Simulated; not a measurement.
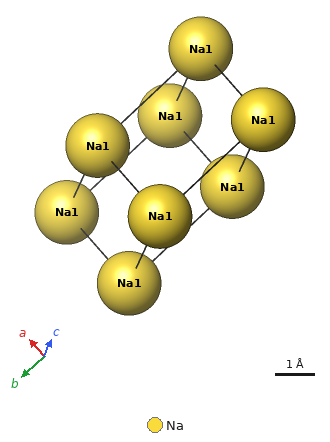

**Figure 1.** The structure (spheres-only view of the cell of the calculation, seen at an oblique angle; atoms are numbered from 1 in the order of the input).

# Na: single-point calculation

Na (I4/mmm, 1 atom in the cell), computed with DFT, PBEsol, dispersion d3bjatm, all-electron LAPW, no spin polarisation.

The structure derives from a Materials Project entry. Figures and captions count atoms from 1; the log counts them from 0 in places.

The input
```yaml
crystal:
  lattice:
    - [-1.86541860182, 1.86541860182, 2.61151313719]
    - [1.86541860182, -1.86541860182, 2.61151313719]
    - [1.86541860182, 1.86541860182, -2.61151313719]
  atoms:
    - { symbol: Na, position: [0.0, 0.0, 0.0] }
kpoints:
  mp_grid: { grid: [14, 14, 14] }
scf:
  occupations: { method: fermi_dirac, width: 0.1 }
  mixing: { preconditioner: local_kerker }
hamiltonian:
  xc: pbesol
  pseudopotentials: { kind: all_electron, lapw: { basis_error: 0.001 } }
  dispersion: d3bjatm
output:
  forces: true
  stress: true
  eigenvalues: true
  eigenstates:
    nscf_kmesh: { grid: [20, 20, 20] }
    de_dk: true
    e_range: [-14, 14]
  optics:
    e_range: [0, 20]
    de: 0.2
    sigma: 0.25
    bands: { spectra_wanted_up_to: 20 }
    nscf_kmesh: { grid: [20, 20, 20] }
    drude_damping: 0.03
checkpoint:
  write: ck
  write_wavefunctions: false
```

Machine: 1 thread of Arm Neoverse V1, 24 GiB of memory available, shared host.

Launch command:
```bash
dft run input.yaml --threads 1 --pin off --max-ram 3072MiB --backend cpu --events-out ev --progress --plain --runs-dir out
```

Log
```
LAPW: plane waves up to 4.425 Å⁻¹, error target 1.0e-3 eV per atom; small_component_spin mean_spin; Na in spheres of 1.856 Å, 9 of its electrons in bands, Dirac shells [] (how accurate: hamiltonian.pseudopotentials.lapw.basis_error, Limitations)
Engine: dft, aarch64-unknown-linux-gnu
Pseudopotentials: kind: all_electron
Pseudopotential: Na, LAPW, valence charge 9, lapw/all_electron/scalar/gaussian/Na, Koelling and Harmon's equation, gaussian nucleus
Functional definition: PBEsol
  exchange = pbesol_x
  correlation = pbesol_c
Crystal: 1 atoms, lattice volume = 36.350 Å³
Basis set: ecut = 74.61258683443715 eV, 59 PW (Γ), exchange–correlation at level 2
Bands: 9, of which v1, the nominal top of the filled ones, is band 5 counted from 1 (4 counted from 0)
Symmetry: 16 space group operations
Space group: I4/mmm (ITA 139), of the structure as read, at distance tolerance 3.3e-5 Å
k-points: 244 of 2744
Non-local potential: Na, projectors of the file, none
Initial density: superposition of atomic densities (chi_scale 0.1, normalization cell)
Initial wavefunctions: plane waves of lowest kinetic energy (no species holds an atomic orbital)
Functional: x = pbesol(κ = 0.804, μ = 0.12345679012345678), c = pbesol(β = 0.046)
iter 1 solved again at ethr=1.63e-5 eV; its pass at ethr=1.00e-1 eV (dr2=1.47e-3 eV) is discarded
SCF iter   1: F=—  HF=-4409.696632 eV  |F-HF|=—  |Δ(HF+E_count)|=         —  Δρ=1.74e-3  dr2=1.47e-3  ethr=1.63e-5  ⟨swp⟩=4.0  Hψ=18190  notcnv=0
SCF iter   2: F=—  HF=-4409.694941 eV  |F-HF|=—  |Δ(HF+E_count)|=   1.69e-3  Δρ=1.04e-3  dr2=5.89e-4  ethr=1.63e-5  ⟨swp⟩=2.0  Hψ=6293  notcnv=0
SCF iter   3: F=—  HF=-4409.694814 eV  |F-HF|=—  |Δ(HF+E_count)|=   1.27e-4  Δρ=3.39e-4  dr2=8.08e-5  ethr=6.55e-6  ⟨swp⟩=2.0  Hψ=6293  notcnv=0
SCF iter   4: F=—  HF=-4409.694785 eV  |F-HF|=—  |Δ(HF+E_count)|=   2.93e-5  Δρ=1.67e-4  dr2=2.09e-5  ethr=8.97e-7  ⟨swp⟩=2.0  Hψ=6291  notcnv=0
iter 5 solved again at ethr=4.17e-9 eV; its pass at ethr=2.32e-7 eV (dr2=3.75e-7 eV) is discarded
SCF iter   5: F=—  HF=-4409.694791 eV  |F-HF|=—  |Δ(HF+E_count)|=   6.21e-6  Δρ=2.60e-5  dr2=3.75e-7  ethr=4.17e-9  ⟨swp⟩=2.0  Hψ=10617  notcnv=0
SCF iter   6: F=—  HF=-4409.694791 eV  |F-HF|=—  |Δ(HF+E_count)|=   1.46e-8  Δρ=4.44e-6  dr2=8.02e-9  ethr=4.17e-9  ⟨swp⟩=2.0  Hψ=6290  notcnv=0
SCF iter   7: F=—  HF=-4409.694791 eV  |F-HF|=—  |Δ(HF+E_count)|=  5.73e-11  Δρ=4.46e-7  dr2=8.63e-11  ethr=8.91e-11  ⟨swp⟩=2.0  Hψ=6290  notcnv=0
SCF iter   8: F=-4409.694791 eV  HF=-4409.694791 eV  |F-HF|=3.64e-12  |Δ(HF+E_count)|=  1.61e-10  Δρ=4.17e-8  dr2=6.43e-13  ethr=1.00e-12  ⟨swp⟩=2.0  Hψ=6290  notcnv=0
SCF 1 converged in 8 iterations: F = -4409.694791 eV  dr2 = 6.43e-13
NSCF: frozen V_eff on 641 k-points
the basis was enlarged: its passes take 28.5 MiB over the memory plan, 1 of 1 planned eigensolver slots
NSCF: frozen V_eff on 641 k-points
SCF converged after 8 iterations
Free energy (F): -4409.694791 eV
Harris-Foulkes:  -4409.694791 eV  (|F-HF|=3.64e-12)
Internal energy: -4409.680379 eV  (E = F + TS)
E sigma→0 (E₀):  -4409.687585 eV
Entropy (-TS):   -0.014412 eV (-14.412 meV/atom)
Fermi energy:    1.649248 eV
--- Per-component energies (eV) ---
  E_band       = -240.807340
  E_kinetic    = 4411.115430
  E_xc         = -379.731950
  E_electrostatic = -8440.912196  (all electrons and nuclei)
  E_disp       = -0.151663  (pairwise vdW)
  E_smearing   = -0.014412  (= −TS)
  E_closure    = 0.000000  (closes the sum)
  E_atoms      = -4408.143572  (free atoms, spherical and without spin; not in F)
  Σ components = -4409.694791   (vs F -4409.694791, Δ=0.00e0)
  Basis errors (estimates in eV, not in F): energy 2.5e-4 per atom: plane waves 2.4e-4 (1.2e-4 summed), levels above the bands 1.4e-42, relativity 2.8e-10, radial functions 4.2e-6, core shells 5.5e-17; eigenvalues (radial functions only) 5.9e-5; not estimated: angular momenta, meshes, grids; target (lapw.basis_error) 1.0e-3; muffin-tin radii Na 1.856 Å
--- Forces (eV/Å), atoms counted from 1 ---
  atom   1  Na     0.00000000    -0.00000000     0.00000000
  max |Σ_I F_I| component: 5.78e-34 eV/Å
--- Stress (GPa, compression-positive) ---
       -0.669100      -0.000000      -0.000000
       -0.000000      -0.669100       0.000000
       -0.000000       0.000000      -0.646119
  P = ⅓ Tr σ = -0.6614 GPa (-6.614 kbar)
--- Band table (eV; the first three rows and the last of 244) ---
  k-point 0: bands = ["-51.0817", "-23.1508", "-23.1508", "-23.1508", "-1.6654", "12.8355", "12.8355", "12.8714", "13.9685"]
  k-point 1: bands = ["-51.0815", "-23.1526", "-23.1515", "-23.1514", "-1.5516", "11.8716", "12.1690", "12.1933", "13.9058"]
  k-point 2: bands = ["-51.0811", "-23.1577", "-23.1534", "-23.1533", "-1.2117", "10.7108", "11.2155", "11.2327", "12.5369"]
  k-point 243: bands = ["-51.0789", "-23.1866", "-23.1651", "-23.1651", "3.5001", "4.0617", "7.9020", "8.8084", "8.8084"]
--- Fermi surface from the table of eigenstates, both spin states counted (twice the sheets' area in a run without spin) ---
  How far the three rows differ hints at the mesh's error and does not bound it.
  reading                E - E_F (eV)   area (Å⁻²)  resistivity times mean free path along x, y, z (Ω·m²), under one mean free path over the surface
  by tetrahedra                0.0177       21.929  1.3941e-15  1.3941e-15  1.3940e-15
  by the states' slopes       -0.0034       21.794  1.4018e-15  1.4018e-15  1.4046e-15
  on every second point        0.0478       22.116  1.3821e-15  1.3821e-15  1.3828e-15
```

Key numbers

```tsv
quantity	value
outcome	converged
space group (tolerance 0.01 Å)	I4/mmm (139)
electrons in bands (core shells apart)	9
free energy	−4409.6948 eV
Fermi energy	1.649 eV
pressure	−0.66 GPa
largest force (length of the vector)	under 0.001 eV/Å
wall time	72 s
peak memory	0.33 GiB
```

Notes

Settings chosen away from the usual ones: scf.mixing.preconditioner = "local_kerker", scf.occupations.method = "fermi_dirac", scf.occupations.width = 0.1, hamiltonian.dispersion = "d3bjatm". Warnings of the run: the optical spectrum is taken on partly filled bands.
